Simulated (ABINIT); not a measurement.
# GaAs (F-43m): a self-consistent loop beyond G0W0, cycle by cycle

Aim: iterate the self-energy on GaAs (F-43m) and follow the gap from cycle to cycle.

Method: PBE and many-body steps on it, plane waves, in ABINIT 10.8.3.

**Experimental background.**

- Gap 1.51 eV: band-edge emission energy from PL (direct gap at Gamma); photoluminescence, 633 nm excitation; 77 K; bulk crystal (MBE GaAs matrix around a thin InAs wetting layer on semi-insulating GaAs (100)) (“Photoluminescence of InAs/GaAs quantum dots under direct two-photon excitation”, 2020, pmc:7331710).

- Gap 1.412 ± 0.01 eV: direct gap E0 at Gamma from ellipsometry; variable-angle spectroscopic ellipsometry, parametric critical-point fit; 300 K; bulk crystal (semi-insulating GaAs(001) reference substrate with native oxide) (“Evidence of valence band perturbations in GaAsN/GaAs(001): A combined variable-angle spectroscopic ellipsometry and modulated photoreflectance investigation”, 2008, arxiv:0805.2212).

- Gap 1.42 eV: band-edge photoluminescence emission energy of the GaAs substrate; time-integrated photoluminescence; 300 K; bulk crystal ((001) GaAs substrate beneath GaBiAs epilayers) (“Investigation of the anisotropic electron g factor as a probe of the electronic structure of GaBixAs1-x/GaAs epilayers”, 2014, arxiv:1409.8467).

- Gap 1.418 ± 0.005 eV: direct gap E0 at Gamma from PR; modulated photoreflectance, low-field lineshape fit; 300 K; bulk crystal (semi-insulating GaAs(001) reference substrate) (“Evidence of valence band perturbations in GaAsN/GaAs(001): A combined variable-angle spectroscopic ellipsometry and modulated photoreflectance investigation”, 2008, arxiv:0805.2212).

## (1) The structure

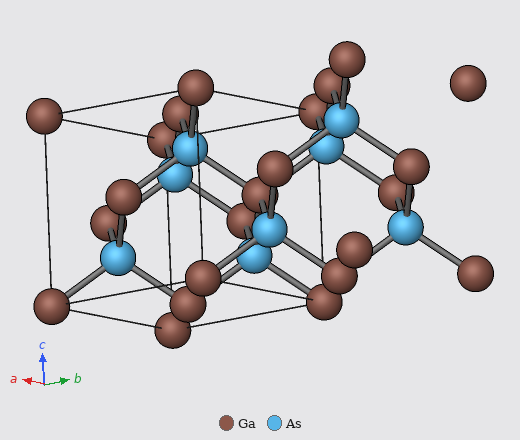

The cell as given, from a free direction (gallium brown, arsenic blue). 1×2×1 cells are drawn. This picture shows the conventional cell, with its axes. Bonds to atoms that aren't drawn are left out. Some periodic images of atoms are drawn too.

The cell and positions come from the Crystallography Open Database and are kept as given unless a step says otherwise.

## (2) Empty states on the mesh, 4×4×4 mesh, 60 bands

This step: ABINIT 10.8.3; DFT, PBE, plane waves, norm-conserving pseudopotentials.

The sums over transitions need many empty states on a uniform mesh; this step solves for them.

File run.abi:

```
acell 3*1.0 Angstrom
rprim 
  0.000000000000 2.826850000000 2.826850000000
  2.826850000000 0.000000000000 2.826850000000
  2.826850000000 2.826850000000 0.000000000000
ntypat 2
znucl 31 33
natom 2
typat 1 2
xred 
  0.000000000000 0.000000000000 0.000000000000
  0.250000000000 0.250000000000 0.250000000000
pp_dirpath "pseudos"
pseudos "Ga.upf, As.upf"
ecut 45
ngkpt 4 4 4
nshiftk 1
shiftk 0 0 0
kptopt 1
chksymbreak 0
iscf -2
irdden 1
istwfk *1
nband 60
nbdbuf 4
tolwfr 1e-09
nstep 60
prtvol 0
indata_prefix "in"
outdata_prefix "out"
tmpdata_prefix "tmp"
```

On the command line:

```
OMP_NUM_THREADS=1 mpirun -n 4 abinit run.abi > log
```

Numbers of over 12 decimals in the logs are rounded to 6 here.

The program printed:

```text
.Version 10.8.3 of ABINIT. v10.8.2 released Aug 2026.

 Symmetries : space group F-4 3 m (#216); Bravais cF (face-center cubic)
[... echo of the input left out ...]
== DATASET  1 ==================================================================
-   mpi_nproc: 4, omp_nthreads: 1 (-1 if OMP is not activated)

--- !DatasetInfo
iteration_state: {dtset: 1, }
dimensions: {natom: 2, nkpt: 8, mband: 60, nsppol: 1, nspinor: 1, nspden: 1, mpw: 4477, }
cutoff_energies: {ecut:  45.0, pawecutdg:  -1.0, }
[...]
1.19776    1.19776    1.23512    1.23512    1.49723    1.66598    1.66598    1.66598
   1.67552    1.69905    1.69905    1.70085    1.70085    1.70085    1.70364    1.70364
   1.70364    1.73489    1.73489    1.73489
 prteigrs : prtvol=0 or 1, do not print more k-points.

== END DATASET(S) ==============================================================
================================================================================

 -outvars: echo values of variables after computation  --------
            nband          60
             nkpt           8
          spgroup         216
 [... the other variables as echoed above ...]

 Calculation completed.
```

The job ended after 13 s (4 MPI ranks of Arm Neoverse V2, shared host; peak memory 0.3 GiB; 52 s of CPU time).

This step gave:

```yaml
gap: 0.5078 eV
k_of_the_valence_top: 0, 0, 0
k_of_the_conduction_bottom: 0, 0, 0
least_direct_gap: 0.5078 eV
k_points_computed: 8
lowest_point_of_the_top_converged_band_above_the_valence_top: 39.62 eV
```

On this mesh the gap is 0.508 eV.

The density comes from a self-consistent run that is not shown.

## (3) Screening, 4×4×4 mesh, 56 bands, screening to 108.8 eV

The RPA dielectric matrix is built and inverted for each q.

This step: RPA screening on PBE, plane waves, norm-conserving pseudopotentials.

run.abi, as its differences from that of step 2:

```diff
@@ -20,10 +20,11 @@
 chksymbreak 0
-iscf -2
-irdden 1
 istwfk *1
-nband 60
-nbdbuf 4
-tolwfr 1e-09
-nstep 60
-prtvol 0
+occopt 1
+irdwfk 1
+optdriver 3
+nband 56
+ecuteps 4
+inclvkb 2
+awtr 1
+symchi 1
 indata_prefix "in"
```

The program printed:

```text
.Version 10.8.3 of ABINIT. v10.8.2 released Aug 2026.

 Symmetries : space group F-4 3 m (#216); Bravais cF (face-center cubic)
[... echo of the input left out ...]
== DATASET  1 ==================================================================
-   mpi_nproc: 4, omp_nthreads: 1 (-1 if OMP is not activated)

--- !DatasetInfo
iteration_state: {dtset: 1, }
dimensions: {natom: 2, nkpt: 8, mband: 56, nsppol: 1, nspinor: 1, nspden: 1, mpw: 4477, }
cutoff_energies: {ecut:  45.0, pawecutdg:  -1.0, }
electrons: {nelect:   4.40000000E+01, charge:   0.00000000E+00, occopt:   1.00000000E+00, tsmear:   1.00000000E-02, }

 SCREENING: Calculation of the susceptibility and dielectric matrices

 Based on a program developped by R.W. Godby, V. Olevano, G. Onida, and L. Reining.
 Incorporated in ABINIT by V. Olevano, G.-M. Rignanese, and M. Torrent.
.Using double precision arithmetic ; gwpc =  8

[... cell and pseudopotentials left out ...]
--------------------------------------------------------------------------------

 ==== K-mesh for the wavefunctions ====
 Number of points in the irreducible wedge :     8
[... list of points left out ...]
 Together with 24 symmetry operations and time-reversal symmetry
 yields    64 points in the full Brillouin Zone.

 ==== Q-mesh for the screening function ====
 Number of points in the irreducible wedge :     8
[... list of points left out ...]
 Together with 24 symmetry operations and time-reversal symmetry
 yields    64 points in the full Brillouin Zone.

 setmesh: FFT mesh size selected  =    30x   30x   30
          total number of points  =        27000

 vcoul_init : cutoff-mode = AUXILIARY_FUNCTION
 q-points for optical limit:   1
     1)      0.000010    0.000020    0.000030

- screening: taking advantage of time-reversal symmetry
- Maximum band index for partially occupied states nbvw = 22
- Remaining bands to be divided among processors   nbcw = 34
- Number of bands treated by each node ~8

 Number of electrons calculated from density =   44.0000; Expected =   44.0000
 average of density, n =  0.144317
 r_s =    1.1827
 omega_plasma =   36.6450 [eV]

 calculating chi0 at frequencies [eV] :
  1    0.000000E+00    0.000000E+00
  2    0.000000E+00    3.664498E+01

--------------------------------------------------------------------------------
  q-point number  1        q = ( 0.000000, 0.000000, 0.000000) [r.l.u.]
--------------------------------------------------------------------------------
[... chi0 elements left out ...]
 For q-point:  0.000010 0.000020 0.000030
  dielectric constant = 139.7747
  dielectric constant without local fields = 149.5337

  Average fulfillment of the sum rule on Im[epsilon] for q-point    1 :     20.42  [%]
[... wings left out ...]
  q-point number  2        q = ( 0.250000, 0.000000, 0.000000) [r.l.u.]
--------------------------------------------------------------------------------
[... chi0 elements left out ...]
  Average fulfillment of the sum rule on Im[epsilon] for q-point    2 :     25.49  [%]

 [... 6 further q-points ...]
```

Wall time 16 s (4 MPI ranks); peak memory 0.81 GiB; 64 s of CPU time.

Numbers from this step:

- ε∞ with local fields, on this mesh, along the program's q direction: 139.8
- the same without local fields: 149.5
- plasma frequency: 36.65 eV
- plane waves in the screening matrix: 113

Local fields lower ε∞ by 7 %. The value itself is an artefact of the mesh, where one narrow direct gap carries too much weight.

## (4) G0W0

The self-energy is evaluated for the states that the input lists, and the levels follow from it, in one-shot runs by the linearised quasiparticle equation.

This step: G0W0 on PBE, plane waves, norm-conserving pseudopotentials.

run.abi, as its differences from that of step 3:

```diff
@@ -23,8 +23,15 @@
 irdwfk 1
-optdriver 3
+optdriver 4
 nband 56
+gwcalctyp 0
+ecutsigx 45
+symsigma 1
+nkptgw 1
+kptgw 
+  0.0000000000 0.0000000000 0.0000000000
+bdgw 
+  20 26
 ecuteps 4
-inclvkb 2
-awtr 1
-symchi 1
+irdscr 1
+ppmodel 1
 indata_prefix "in"
```

The program printed:

```text
.Version 10.8.3 of ABINIT. v10.8.2 released Aug 2026.

 Symmetries : space group F-4 3 m (#216); Bravais cF (face-center cubic)
[... echo of the input left out ...]
== DATASET  1 ==================================================================
-   mpi_nproc: 4, omp_nthreads: 1 (-1 if OMP is not activated)

--- !DatasetInfo
iteration_state: {dtset: 1, }
dimensions: {natom: 2, nkpt: 8, mband: 56, nsppol: 1, nspinor: 1, nspden: 1, mpw: 4477, }
cutoff_energies: {ecut:  45.0, pawecutdg:  -1.0, }
electrons: {nelect:   4.40000000E+01, charge:   0.00000000E+00, occopt:   1.00000000E+00, tsmear:   1.00000000E-02, }

 SIGMA: Calculation of the GW corrections

 Based on a program developped by R.W. Godby, V. Olevano, G. Onida, and L. Reining.
 Incorporated in ABINIT by V. Olevano, G.-M. Rignanese, and M. Torrent.
.Using double precision arithmetic ; gwpc =  8

[... cell and pseudopotentials left out ...]
--------------------------------------------------------------------------------

 ==== K-mesh for the wavefunctions ====
 Number of points in the irreducible wedge :     8
[... list of points left out ...]
 Together with 24 symmetry operations and time-reversal symmetry
 yields    64 points in the full Brillouin Zone.

 ==== Q-mesh for screening function ====
 Number of points in the irreducible wedge :     8
[... list of points left out ...]
 Together with 24 symmetry operations and time-reversal symmetry
 yields    64 points in the full Brillouin Zone.

 vcoul_init : cutoff-mode = AUXILIARY_FUNCTION
 q-points for optical limit:   1
     1)      0.000010    0.000020    0.000030
 setmesh: FFT mesh size selected  =    45x   45x   45
          total number of points  =        91125

 Number of electrons calculated from density =   44.0000; Expected =   44.0000
 average of density, n =  0.144317
 r_s =    1.1827
 omega_plasma =   36.6450 [eV]

 === KS Band Gaps ===
  >>>> For spin  1
   Minimum direct gap =   0.5078 [eV], located at k-point      :   0.0000  0.0000  0.0000
   Fundamental gap    =   0.5078 [eV], Top of valence bands at :   0.0000  0.0000  0.0000
                                       Bottom of conduction at :   0.0000  0.0000  0.0000
 SIGMA fundamental parameters:
 PLASMON POLE MODEL  1
 number of plane-waves for SigmaX                 4477
 number of plane-waves for SigmaC and W            113
 number of plane-waves for wavefunctions          4477
 number of bands                                    56
 number of independent spin polarizations            1
 number of spinorial components                      1
 number of k-points in IBZ                           8
 number of q-points in IBZ                           8
 number of symmetry operations                      24
 number of k-points in BZ                           64
 number of q-points in BZ                           64
 number of frequencies for dSigma/dE                 9
 frequency step for dSigma/dE [eV]                0.25
 number of omega for Sigma on real axis              0
 max omega for Sigma on real axis  [eV]           0.00
 zcut for avoiding poles [eV]                     0.10

 EPSILON^-1 parameters (SCR file):
 dimension of the eps^-1 matrix on file            113
 dimension of the eps^-1 matrix used               113
 number of plane-waves for wavefunctions          4477
 number of bands                                    56
 number of q-points in IBZ                           8
 number of frequencies                               2
 number of real frequencies                          1
 number of imag frequencies                          1

 matrix elements of self-energy operator (all in [eV])

 Perturbative Calculation

--- !SelfEnergy_ee
iteration_state: {dtset: 1, }
kpoint     : [   0.000,    0.000,    0.000, ]
spin       : 1
KS_gap     :    0.508
QP_gap     :    1.171
Delta_QP_KS:    0.663
data: !SigmaeeData |
     Band     E0 <VxcDFT>   SigX SigC(E0)      Z dSigC/dE  Sig(E)    E-E0       E
       20   5.666 -14.357 -16.013   1.659   0.797  -0.254 -14.355   0.002   5.668
       21   5.666 -14.357 -16.013   1.659   0.797  -0.254 -14.355   0.002   5.668
       22   5.666 -14.357 -16.013   1.659   0.797  -0.254 -14.355   0.002   5.668
       23   6.174 -14.700 -10.607  -3.263   0.802  -0.247 -14.035   0.665   6.839
       24   9.403 -11.528  -7.015  -3.894   0.799  -0.251 -11.033   0.494   9.898
       25   9.403 -11.528  -7.015  -3.894   0.799  -0.251 -11.033   0.494   9.898
       26   9.403 -11.528  -7.015  -3.894   0.799  -0.251 -11.033   0.494   9.898

== END DATASET(S) ==============================================================
================================================================================

 -outvars: echo values of variables after computation  --------
           etotal      0.0000000000E+00
            nband          56
             nkpt           8
          spgroup         216
 [... the other variables as echoed above ...]

 Calculation completed.
```

Run time: 3.6 s. Hardware: 4 MPI ranks; peak memory 0.66 GiB.

This step gave:

| Quantity | Value |
| --- | --- |
| G0W0 gap on the points computed | 1.171 eV |
| starting gap on the mesh | 0.5078 eV |
| k of the valence top | 0, 0, 0 |
| k of the conduction bottom | 0, 0, 0 |
| Z at the valence top | 0.797 |
| Z at the conduction bottom | 0.802 |
| least direct G0W0 gap on the computed points | 1.171 eV |

The gap on the mesh goes from 0.51 eV to 1.17 eV, a correction of +0.66 eV.

## (5) QSGW, cycle 1

This step: QSGW on PBE, plane waves, norm-conserving pseudopotentials.

run.abi, as its differences from that of step 4:

```diff
@@ -25,10 +25,24 @@
 nband 56
-gwcalctyp 0
+gwcalctyp 28
 ecutsigx 45
-symsigma 1
-nkptgw 1
+symsigma 0
+nkptgw 8
 kptgw 
   0.0000000000 0.0000000000 0.0000000000
+  0.2500000000 0.0000000000 0.0000000000
+  0.5000000000 0.0000000000 0.0000000000
+  0.2500000000 0.2500000000 0.0000000000
+  0.5000000000 0.2500000000 0.0000000000
+  -0.2500000000 0.2500000000 0.0000000000
+  0.5000000000 0.5000000000 0.0000000000
+  -0.2500000000 0.5000000000 0.2500000000
 bdgw 
-  20 26
+  20 32
+  20 32
+  20 32
+  20 32
+  20 32
+  20 32
+  20 32
+  20 32
 ecuteps 4
@@ -36,2 +50,3 @@
 ppmodel 1
+rhoqpmix 0.3
 indata_prefix "in"
```

The program printed:

```text
.Version 10.8.3 of ABINIT. v10.8.2 released Aug 2026.

 Symmetries : space group F-4 3 m (#216); Bravais cF (face-center cubic)
[... echo of the input left out ...]
== DATASET  1 ==================================================================
-   mpi_nproc: 4, omp_nthreads: 1 (-1 if OMP is not activated)

--- !DatasetInfo
iteration_state: {dtset: 1, }
dimensions: {natom: 2, nkpt: 8, mband: 56, nsppol: 1, nspinor: 1, nspden: 1, mpw: 4477, }
cutoff_energies: {ecut:  45.0, pawecutdg:  -1.0, }
electrons: {nelect:   4.40000000E+01, charge:   0.00000000E+00, occopt:   1.00000000E+00, tsmear:   1.00000000E-02, }

 SIGMA: Calculation of the GW corrections

 Based on a program developped by R.W. Godby, V. Olevano, G. Onida, and L. Reining.
 Incorporated in ABINIT by V. Olevano, G.-M. Rignanese, and M. Torrent.
.Using double precision arithmetic ; gwpc =  8

[... cell and pseudopotentials left out ...]
--------------------------------------------------------------------------------

 ==== K-mesh for the wavefunctions ====
 Number of points in the irreducible wedge :     8
[... list of points left out ...]
 Together with 24 symmetry operations and time-reversal symmetry
 yields    64 points in the full Brillouin Zone.

 ==== Q-mesh for screening function ====
 Number of points in the irreducible wedge :     8
[... list of points left out ...]
 Together with 24 symmetry operations and time-reversal symmetry
 yields    64 points in the full Brillouin Zone.

 vcoul_init : cutoff-mode = AUXILIARY_FUNCTION
 q-points for optical limit:   1
     1)      0.000010    0.000020    0.000030
 setmesh: FFT mesh size selected  =    45x   45x   45
          total number of points  =        91125

 Number of electrons calculated from density =   44.0000; Expected =   44.0000
[...]
spin       : 1
KS_gap     :    4.146
QP_gap     :    4.591
Delta_QP_KS:    0.446
data: !SigmaeeData |
     Band     E_DFT   <VxcDFT>   E(N-1)  <Hhartree>   SigX  SigC[E(N-1)]    Z     dSigC/dE  Sig[E(N)]  DeltaE  E(N)_pert E(N)_diago
[...]
--- !SelfEnergy_ee
iteration_state: {dtset: 1, }
kpoint     : [  -0.250,    0.500,    0.250, ]
spin       : 1
KS_gap     :    7.962
QP_gap     :    9.356
Delta_QP_KS:    1.394
data: !SigmaeeData |
     Band     E_DFT   <VxcDFT>   E(N-1)  <Hhartree>   SigX  SigC[E(N-1)]    Z     dSigC/dE  Sig[E(N)]  DeltaE  E(N)_pert E(N)_diago
[...]
31    22.504    -9.299    22.504    31.802    -3.168    -6.022     1.000     0.000    -9.190     0.109    22.613    22.639
       32    23.433    -9.872    23.433    33.306    -3.645    -6.223     1.000     0.000    -9.868     0.005    23.438    23.462

 New Fermi energy :        2.323357E-01 Ha ,    6.322176E+00 eV

 === QP Band Gaps ===
  >>>> For spin  1
   Minimum direct gap =   1.3129 [eV], located at k-point      :   0.0000  0.0000  0.0000
   Fundamental gap    =   1.3129 [eV], Top of valence bands at :   0.0000  0.0000  0.0000
                                       Bottom of conduction at :   0.0000  0.0000  0.0000

 writing QP data on file : out_QPS

 Convergence of QP corrections
 >>>>> For spin  1 <<<<<
.  kptgw no:  1; Maximum DeltaE = (   0.000   0.000) for band index:  4
.  kptgw no:  2; Maximum DeltaE = (   0.002  -0.000) for band index:  7
.  kptgw no:  3; Maximum DeltaE = (   0.660  -0.001) for band index: 11
[...]
.  kptgw no:  7; Maximum DeltaE = (  -0.380  -0.001) for band index:  7
.  kptgw no:  8; Maximum DeltaE = (  -0.336  -0.000) for band index:  9

== END DATASET(S) ==============================================================
================================================================================

 -outvars: echo values of variables after computation  --------
           etotal      0.0000000000E+00
            nband          56
             nkpt           8
          spgroup         216
 [... the other variables as echoed above ...]

 Calculation completed.
```

Elapsed: 85 s, on 4 MPI ranks; peak memory 1.4 GiB.

Numbers from this step:

| Item | Value |
| --- | --- |
| quasiparticle gap on the mesh | 1.313 eV |
| gap of the density functional on the mesh | 0.5078 eV |
| k of the valence top | 0, 0, 0 |
| k of the conduction bottom | 0, 0, 0 |
| Z at the valence top | 1 |
| Z at the conduction bottom | 1 |
| least direct quasiparticle gap on the computed points | 1.313 eV |

Against G0W0 in ABINIT (4×4×4 mesh, 56 bands, screening to 108.8 eV, Godby-Needs plasmon pole), the gap moves by +0.142 eV.

(Continued in part 2 of 3.)

[Paths, hosts, dates, memory and timing lines, banners, echoed tables and standing remarks are left out of the program output.]

[Logs are printed without paths, hosts, clocks, repeated set-up lines and the standing remarks that a program may print on its own settings, such as how far it seeks lower states.]

[Runs of the session that timed out or met a known fault of the program may be left out.]

[Hosts, paths, dates, database ids (printed as entryN), source tags and the programs' standing remarks are cut or masked in the printed files.]

[G0W0 gaps are taken among the corrected bands and points alone; a level outside them can change the order at an edge.]

[Where the unnamed code stands beside ABINIT at settings called matched, ABINIT's density can come from a denser mesh and the files from another edition; pairs whose starting gaps differed by over 0.03 eV were left out, so agreement reads better than it is.]
